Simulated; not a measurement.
# The false plateau in GW convergence: ZrTiO4 (P2_12_12), part 2 of 2

Wanted: the G0W0 gap of ZrTiO4 (P2_12_12) over a grid of bands and cutoffs.

G0W0 on LDA, plane waves, PAW; PAW set soft_1. Known limits of the many-body steps: not at the basis limit; no spin-orbit coupling; coarse k mesh.

So far. Step 7 (570 empty bands, screening to 150 eV): The G0W0 gap on the mesh is 4.417 eV.

**8. 1013 empty bands, screening to 220 eV**

Input file input.yaml:

```yaml
crystal:
  lattice:
    - [4.74274337, 0.0, 0.0]
    - [0.0, 5.10380047, 0.0]
    - [0.0, 0.0, 5.65073233]
  atoms:
    - { symbol: Zr, position: [0.0, 0.5, 0.42203222] }
    - { symbol: Zr, position: [0.5, 0.0, 0.57796778] }
    - { symbol: Ti, position: [0.0, 0.0, 0.07107427] }
    - { symbol: Ti, position: [0.5, 0.5, 0.92892573] }
    - { symbol: O, position: [0.73671485, 0.17688986, 0.87517424] }
    - { symbol: O, position: [0.76328515, 0.67688986, 0.12482576] }
    - { symbol: O, position: [0.23671485, 0.32311014, 0.12482576] }
    - { symbol: O, position: [0.26328515, 0.82311014, 0.87517424] }
    - { symbol: O, position: [0.28320287, 0.33981253, 0.64871139] }
    - { symbol: O, position: [0.21679713, 0.83981253, 0.35128861] }
    - { symbol: O, position: [0.78320287, 0.16018747, 0.35128861] }
    - { symbol: O, position: [0.71679713, 0.66018747, 0.64871139] }
kpoints:
  mp_grid: { grid: [2, 2, 2] }
hamiltonian:
  xc: lda
  pseudopotentials: { kind: paw, paw: { folder: soft_1 }, xc_functional: pbe }
scf:
  occupations: { method: fixed }
gw:
  n_empty_bands: 1013
  ecut_chi: 220
  qp_bands: [v4, c4]
  qp_kpoints: band_edges
  screening: { model: contour_deformation }
```

Started as:

```
dft run input.yaml --threads 2 --pin off --max-ram 92160MiB --backend cuda --events-out ev --progress --plain --runs-dir out --devices 1 --max-vram 13GiB
```

Numbers of over 12 decimals in the logs are rounded to 6 here.

Output:

```text
GPUs: using 1 of 1 available (devices: 1).
[...]
GPU FFT provider: cuFFT
GPU libraries: cuBLAS 13.8.2, cuFFT 12.4.0, cuSOLVER 12.3.4
Crystal: 12 atoms, lattice volume = 136.782 Å³
Basis set: ecut = 420 eV, 2673 PW (Γ)
Bands: 60, of which v1, the nominal top of the filled ones, is band 48 counted from 1 (47 counted from 0)
Symmetry: 4 space group operations
[...]
k-points: 8
[...]
0    52     12.1843   -14.4348    -7.5033   -23.2319  0.6928    13.5319    13.4782  root
[...]
7    49     11.7864   -13.7080    -7.5068   -22.5345  0.7042    13.1556    13.1060  root
     7    50     11.7864   -13.7080    -7.5068   -22.5345  0.7042    13.1556    13.1060  root
     7    51     11.8253   -13.6414    -7.2688   -22.2203  0.7101    13.1807    13.1355  root
     7    52     11.8253   -13.6414    -7.2688   -22.2203  0.7101    13.1807    13.1355  root
[key lines of the parts left out:]
SCF converged after 10 iterations
Free energy (F): -17516.866995 eV
Fermi energy:    8.631895 eV
```

Wall time 28 s (1 × NVIDIA H100 80GB HBM3 (shared by 6 runs) with 2 threads of AMD EPYC 7R13 (Zen 3), shared host); peak memory 2.8 GiB.

The G0W0 gap on the mesh is 4.449 eV.

**9. 310 empty bands, screening to 300 eV**

input.yaml, as its differences from that of step 8:

```diff
@@ -26,4 +26,4 @@
 gw:
-  n_empty_bands: 1013
-  ecut_chi: 220
+  n_empty_bands: 310
+  ecut_chi: 300
   qp_bands: [v4, c4]
```

Output:

```text
GPUs: using 1 of 1 available (devices: 1).
[...]
GPU FFT provider: cuFFT
GPU libraries: cuBLAS 13.8.2, cuFFT 12.4.0, cuSOLVER 12.3.4
Crystal: 12 atoms, lattice volume = 136.782 Å³
Basis set: ecut = 420 eV, 2673 PW (Γ)
Bands: 60, of which v1, the nominal top of the filled ones, is band 48 counted from 1 (47 counted from 0)
Symmetry: 4 space group operations
[...]
k-points: 8
[...]
0    52     12.1843   -14.4348    -7.2014   -23.2319  0.6912    13.8751    13.7801  root
[...]
7    49     11.7864   -13.7080    -7.2049   -22.5345  0.7029    13.4925    13.4080  root
     7    50     11.7864   -13.7080    -7.2049   -22.5345  0.7029    13.4925    13.4080  root
     7    51     11.8253   -13.6414    -6.9651   -22.2203  0.7089    13.5160    13.4391  root
     7    52     11.8253   -13.6414    -6.9651   -22.2203  0.7089    13.5160    13.4391  root
[key lines of the parts left out:]
SCF converged after 10 iterations
Free energy (F): -17516.866995 eV
Fermi energy:    8.631895 eV
```

The job ended after 18 s (1 × NVIDIA H100 80GB HBM3 (shared by 6 runs) with 2 threads; peak memory 3.8 GiB; 22 s of CPU time).

The G0W0 gap on the mesh is 4.424 eV.

**10. The grid**

Start LDA, 2×2×2 mesh. Times are wall times on 1 × NVIDIA H100 80GB HBM3 (shared by 6 runs) with 2 threads of AMD EPYC 7R13 (Zen 3), shared host, good to a factor of about two.

| cutoff (eV) | plane waves at q = 0 | bands summed | gap (eV) | Σc valence (eV) | Σc conduction (eV) | time |
| --- | --- | --- | --- | --- | --- | --- |
| 50 | 111 | 157 | 4.655 | 4.93 | -6.82 | 11 s |
| 50 | 111 | 618 | 4.579 | 4.69 | -7.14 | 22 s |
| 100 | 303 | 358 | 4.425 | 4.71 | -7.27 | 16 s |
| 100 | 303 | 1661 | 4.386 | 4.54 | -7.48 | 69 s |
| 150 | 565 | 157 | 4.476 | 5.06 | -6.87 | 13 s |
| 150 | 565 | 618 | 4.417 | 4.52 | -7.47 | 19 s |
| 220 | 1019 | 1061 | 4.449 | 4.37 | -7.59 | 28 s |
| 300 | 1621 | 358 | 4.424 | 4.70 | -7.28 | 18 s |

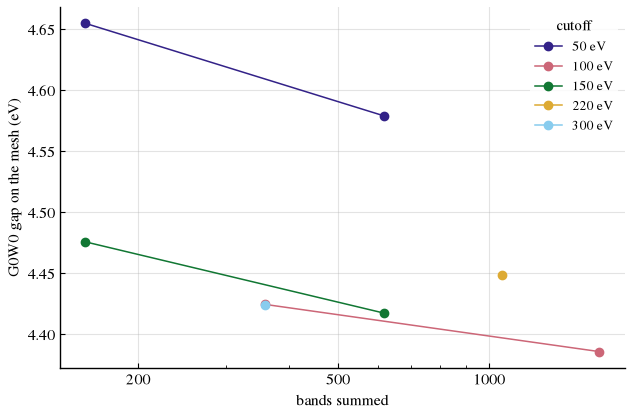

The gap against bands, one line for each screening cutoff.

**11. Outcome**

```yaml
157_bands_50_ev: 4.655 eV
618_bands_50_ev: 4.579 eV
358_bands_100_ev: 4.425 eV
1661_bands_100_ev: 4.386 eV
157_bands_150_ev: 4.476 eV
618_bands_150_ev: 4.417 eV
1061_bands_220_ev: 4.449 eV
358_bands_300_ev: 4.424 eV
mesh_and_start: 2×2×2, LDA
```

What this shows: At 50 eV, going from 157 to 618 bands moves the gap by −0.08 eV. At 100 eV, going from 358 to 1661 bands moves the gap by −0.04 eV. At 150 eV, going from 157 to 618 bands moves the gap by −0.06 eV. At 157 bands, raising the cutoff from 50 to 150 eV moves it by −0.18 eV. At 618 bands, raising the cutoff from 50 to 150 eV moves it by −0.16 eV. At 358 bands, raising the cutoff from 100 to 300 eV moves it by −0.001 eV. Gaps are over the mesh's points; an edge off the mesh would be missed. A low cutoff hides what high bands add, so a band series at one cutoff can look settled before the gap is. The 2×2×2 mesh is coarse for this cell (its supercell is 9 Å along the shortest edge). The RPA ε∞ on it, from the LDA start, is 5.80, 6.43 and 6.62; such meshes misread the long-range screening, most where the gap is narrow. The many-body steps are scalar-relativistic: spin-orbit coupling is not in them.

[Paths, hosts, dates, memory and timing lines, banners, echoed tables and standing remarks are left out of the program output.]

[Logs are printed without paths, hosts, clocks, repeated set-up lines and the standing remarks that a program may print on its own settings, such as how far it seeks lower states.]

[Runs of the session that timed out or met a known fault of the program may be left out.]

[Cells called generated may have been cut or substituted from an entry of the Crystallography Open Database or the Materials Project.]

[Hosts, paths, dates, database ids (printed as entryN), source tags and the programs' standing remarks are cut or masked in the printed files.]
